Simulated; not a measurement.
# O2 (triplet): wave-function methods side by side at distance O1–O2 = 3.232 Å, 6-31G, part 2 of 2

Gaussian basis; 6-31G, core rule «outside noble gas», up to 2 orbitals frozen.

### Step 12. CASSCF and NEVPT4(SD), 12 electrons in 8 orbitals

File in.yaml:

```yaml
crystal:
  periodic: [false, false, false]
  atoms:
    - {symbol: O, position_ang: [0.000000, 0.000000, 0.000000]}
    - {symbol: O, position_ang: [0.000000, 0.000000, 3.232000]}
basis:
  gaussian: {orbitals: 6-31G}
magnetization: {spin_polarized: false, initial_magnetization: 2}
correlation: {method: fic_nevpt4_sd, electrons: outside_noble_gas, active_space: {window: {electrons: 12, orbitals: 8}, shells: [{species: O, l: s, shell: 2}, {species: O, l: p, shell: 2}]}}
```

Started as:

```
dft run in.yaml --threads 1 --pin off --events-out ev --progress --plain --max-ram 2393MiB
```

What it wrote, cut to the lines that bear on the results:

```text
Functional definition: HF
  name "HF"
  cite "Fock, Z. Phys. 61, 126 (1930) doi:10.1007/BF01340294"
  parent pbe
[...]
244 factors; integrals over basis functions are off by at most 2.3e-8 eV
[...]
mean field -4066.34555813 eV, -149.4354429933 hartree, gradient 2.0e-6 eV, S^2 2.000000; 24 other end points of the search recorded, 0 dependent functions left out
reference -4066.34555813 eV, -149.4354429933 hartree; 9, 7 occupied and 9, 11 virtual orbitals, 244 factors
state -4069.64823800 eV, -149.5568142398 hartree
state -4069.64823800 eV, -149.5568142398 hartree; corrected -4072.83099440 eV, -149.6737783804 hartree
Total energy: -4072.83099440 eV, -149.6737783804 hartree
Checks for a lower state left out: starts, orbital_swaps
```

Wall time 1.4 s (1 thread of Arm Neoverse V1, shared host).

From the report: 192 determinants; active occupations 2.00, 2.00, 2.00, 2.00, 1.00, 1.00, 1.00, 1.00.

### Step 13. CASSCF and NEVPT2, 12 electrons in 8 orbitals

File in.yaml:

```yaml
crystal:
  periodic: [false, false, false]
  atoms:
    - {symbol: O, position_ang: [0.000000, 0.000000, 0.000000]}
    - {symbol: O, position_ang: [0.000000, 0.000000, 3.232000]}
basis:
  gaussian: {orbitals: 6-31G}
magnetization: {spin_polarized: false, initial_magnetization: 2}
correlation: {method: sc_nevpt2, electrons: outside_noble_gas, active_space: {window: {electrons: 12, orbitals: 8}, shells: [{species: O, l: s, shell: 2}, {species: O, l: p, shell: 2}]}}
```

Same command.

What it wrote, cut to the lines that bear on the results:

```text
Functional definition: HF
  name "HF"
  cite "Fock, Z. Phys. 61, 126 (1930) doi:10.1007/BF01340294"
  parent pbe
[...]
244 factors; integrals over basis functions are off by at most 2.3e-8 eV
[...]
mean field -4066.34555813 eV, -149.4354429933 hartree, gradient 2.0e-6 eV, S^2 2.000000; 24 other end points of the search recorded, 0 dependent functions left out
reference -4066.34555813 eV, -149.4354429933 hartree; 9, 7 occupied and 9, 11 virtual orbitals, 244 factors
state -4069.64823800 eV, -149.5568142398 hartree
state -4069.64823800 eV, -149.5568142398 hartree; corrected -4071.97705587 eV, -149.6423967179 hartree
Total energy: -4071.97705587 eV, -149.6423967179 hartree
Checks for a lower state left out: starts, orbital_swaps
```

It took 0.72 s on 1 thread of Arm Neoverse V1, shared host.

From the report: 192 determinants; active occupations 2.00, 2.00, 2.00, 2.00, 1.00, 1.00, 1.00, 1.00.

### Step 14. Full CI

File in.yaml:

```yaml
crystal:
  periodic: [false, false, false]
  atoms:
    - {symbol: O, position_ang: [0.000000, 0.000000, 0.000000]}
    - {symbol: O, position_ang: [0.000000, 0.000000, 3.232000]}
basis:
  gaussian: {orbitals: 6-31G}
magnetization: {spin_polarized: false, initial_magnetization: 2}
correlation: {method: fci, electrons: outside_noble_gas}
```

The command is unchanged.

What it wrote, cut to the lines that bear on the results:

```text
Functional definition: HF
  name "HF"
  cite "Fock, Z. Phys. 61, 126 (1930) doi:10.1007/BF01340294"
  parent pbe
[...]
244 factors; integrals over basis functions are off by at most 2.3e-8 eV
[...]
mean field -4066.34555813 eV, -149.4354429933 hartree, gradient 1.2e-8 eV, S^2 2.000000; 24 other end points of the search recorded, 0 dependent functions left out
[...]
determinant -4060.84063447 eV, -149.2331407800 hartree, with singles and doubles -4069.89895191 eV, -149.5660278060 hartree
determinant -4060.10506589 eV, -149.2061091335 hartree, with singles and doubles -4069.62145841 eV, -149.5558301081 hartree
determinant -4060.09632329 eV, -149.2057878487 hartree, with singles and doubles -4069.60896541 eV, -149.5553709988 hartree
determinant -4059.92401651 eV, -149.1994556914 hartree, with singles and doubles -4069.53548595 eV, -149.5526706786 hartree
determinant -4059.14585590 eV, -149.1708588166 hartree, with singles and doubles -4067.82710494 eV, -149.4898888342 hartree
determinant -4060.84063447 eV, -149.2331407800 hartree, with singles and doubles -4072.52969160 eV, -149.6627057067 hartree
determinant -4060.10506589 eV, -149.2061091335 hartree, with singles and doubles -4072.19623596 eV, -149.6504514377 hartree
determinant -4060.09632329 eV, -149.2057878487 hartree, with singles and doubles -4069.82625678 eV, -149.5633563093 hartree
determinant -4059.92401651 eV, -149.1994556914 hartree, with singles and doubles -4072.18759044 eV, -149.6501337207 hartree
unrestricted determinant -4068.58468888 eV, -149.5177295306 hartree, S^2 3.0036
2 core orbitals not correlated: weight in the atoms' cores, before any rotation towards them, 1.000 or more for the frozen orbitals, at most 0.000 for the correlated occupied ones
reference -4060.84063447 eV, -149.2331407800 hartree; 7, 5 occupied and 9, 11 virtual orbitals, 244 factors
state -4072.94352262 eV, -149.6779137161 hartree
Total energy: -4072.94352262 eV, -149.6779137161 hartree
```

Run time: 8.8 min. Hardware: 1 thread of Arm Neoverse V1, shared host; peak memory 1.2 GiB.

From the report: 8,015,616 determinants, symmetry B3u.

### Step 15. How many determinants matter

Natural occupations of the FCI state about the gap (report; correlated orbitals 2 to 11): 1.989, 1.513, 1.497, 1.480, 1.464, 1.000, 0.990, 0.013, 0.012, 0.011. The count of effectively unpaired electrons, Σ n²(2 − n)², is 4.32; a single determinant of this spin has 2.

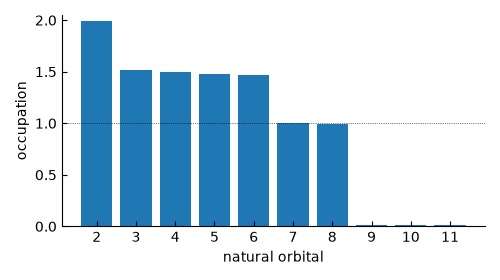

Natural occupations of the FCI state.

### Step 16. The ladder

The yardstick is full CI for this spin, exact in this basis with these frozen cores. Rows without a time come out of other runs: HF, MP2 and CCSD of CCSD(T), CCSDT of CCSDT(Q), CASSCF and MRCISD of the multireference runs.

Differences are taken before rounding.

| method | energy from the lowest RHF (kcal/mol) | from FCI (kcal/mol) | time |
| --- | --- | --- | --- |
| UHF | -51.64 | +100.52 |  |
| RMP2 | -142.12 | +10.03 |  |
| UMP2 | -115.85 | +36.30 |  |
| CISD | -91.99 | +60.17 | 1.4 s |
| RCCSD | -143.65 | +8.51 |  |
| UCCSD | -144.00 | +8.15 |  |
| RCCSD(T) | -187.77 | -35.62 | 4.2 s |
| UCCSD(T) | -151.04 | +1.11 | 3 s |
| BCCD(T) | -151.10 | +1.05 | 4.4 s |
| UCCSDT | -152.00 | +0.16 |  |
| CISDTQ | -150.45 | +1.71 | 30 s |
| UCCSDT(Q) | -152.06 | +0.09 | 15 s |
| FCI | -152.15 | 0 | 8.8 min |

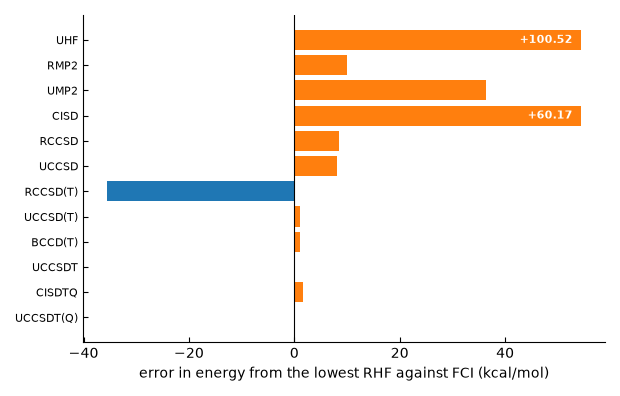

Error of each method against FCI. Bars with a number in them are cut short.

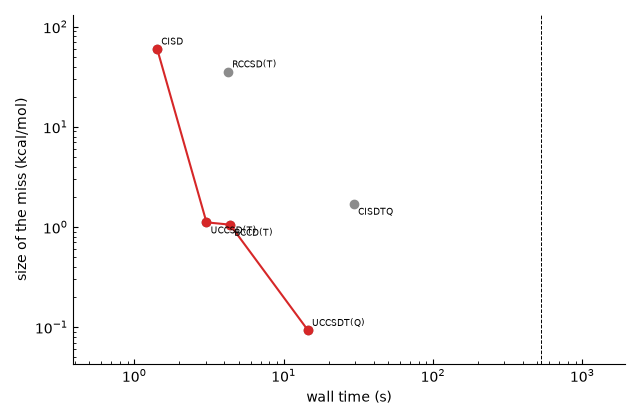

Miss against cost. Red marks the levels that no quicker level drawn beats (of those quicker than the yardstick), and the dashed line is the time of FCI. Times are from a shared host.

Left out of the table: CASSCF pair, NEVPT2 pair, MRCISD pair, MRCISD+Q pair, CASSCF valence, NEVPT2 valence, NEVPT4(SD) valence, MRCISD valence, MRCISD+Q valence (the active space lost an orbital or holds another state than full CI finds).

Left out of the table: RHF (another determinant or state than the rows shown).

The program flags RCCSD(T), UCCSD(T), BCCD(T), UCCSDT(Q) as in doubt (see the logs), so those rows may rest on another solution; read them beside their warnings.

### Step 17. Results

This closing draws on all 2 parts.

| quantity | value |
| --- | --- |
| FCI below the RHF energy | -6.5980 eV |
| RMP2 from FCI | +10.03 kcal/mol |
| UMP2 from FCI | +36.30 kcal/mol |
| RCCSD from FCI | +8.51 kcal/mol |
| RCCSD(T) from FCI | -35.62 kcal/mol |
| UCCSD(T) from FCI | +1.11 kcal/mol |
| UCCSDT(Q) from FCI | +0.09 kcal/mol |
| levels within 1 kcal/mol (43 meV) | UCCSDT, UCCSDT(Q) |
| T1 diagnostic | 0.291 |
| effectively unpaired electrons | 4.32 |

What this shows: RCCSD(T) misses by -35.62 kcal/mol, 23.4 % of the correlation energy. CCSD(T) misses by -35.62 kcal/mol on the restricted determinant and by +1.11 kcal/mol on the unrestricted one; the two need not hold the same state or core. RCCSD(T) falls below full CI, which methods that aren't variational can do. With 4.3 effectively unpaired electrons against 2 the state is strongly multireference. Coupled cluster took another determinant than the lowest Hartree-Fock one. These misses are within one basis, not against nature; the frozen cores of restricted and unrestricted runs differ, which can shift their rows.

For cost: UCCSDT(Q) gets within 0.09 kcal/mol in 15 s, where FCI took 8.8 min; the quickest level in the cost chart, CISD, takes 1.4 s and misses by 60.17 kcal/mol.
